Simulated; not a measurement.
# SnO₂: the best doping with holes

SnO₂, cubic, space group Pa3̄ (No. 205), with a = 5.111 Å, at 300 K. The bands were computed in the unnamed code with r²SCAN on 8 × 8 × 8 k-points. The Boltzmann equation is solved for rigid bands with a constant relaxation time τ. The cell was relaxed with PBEsol.

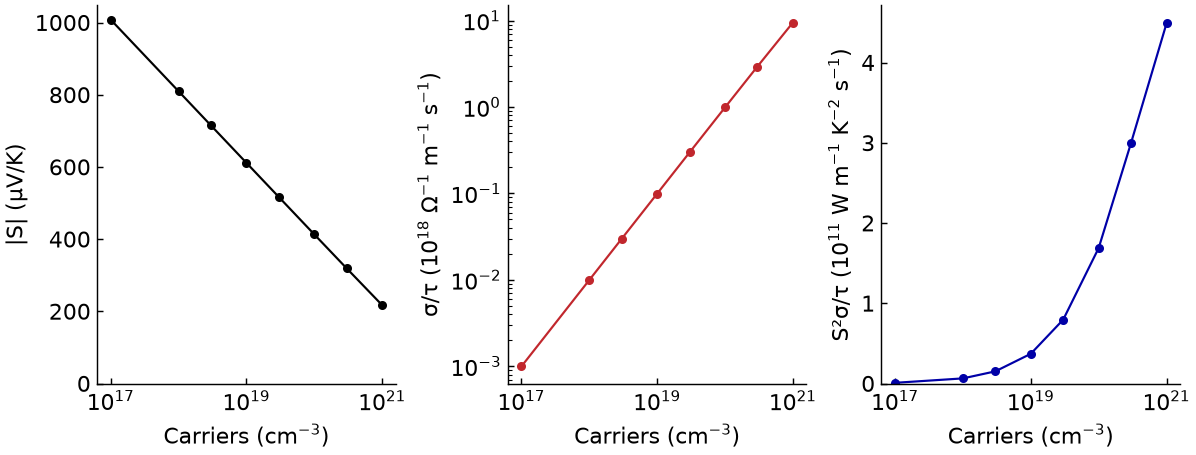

More holes conduct better but lower |S|; S²σ weighs the two. Here S²σ/τ still rises at 10²¹ cm⁻³, the heaviest doping shown, where |S| is 217 µV/K. To turn this into a power factor one needs τ, which these bands don't give: with τ = 10 fs it would be 45 µW cm⁻¹ K⁻². Dopants may not dissolve in such amounts. Spin–orbit coupling is left out; it would split the bands at the edges, which can change the curves for holes most. This is not the usual form of SnO₂, which has the space group P4₂/mnm.

Wall times in the study that this comes from, which may hold more runs than are used here (unnamed code, r2SCAN, SnO2, 12 atoms, k-mesh 6×6×6, cutoff 600 eV), all on 8 threads of Arm Neoverse V1, shared host:

| run | dense mesh | runs | wall time |
| --- | --- | --- | --- |
| SCF | – | 1 | 8.8 s |
| SCF, dense-mesh levels and bands, from a saved state | 8×8×8 | 1 | 17 s |
| SCF and states at listed k-points, from a saved state | – | 3 | 8.2 to 22 s each |

Each time is that of one step. Some steps read the files of earlier runs, which need not all be listed here.
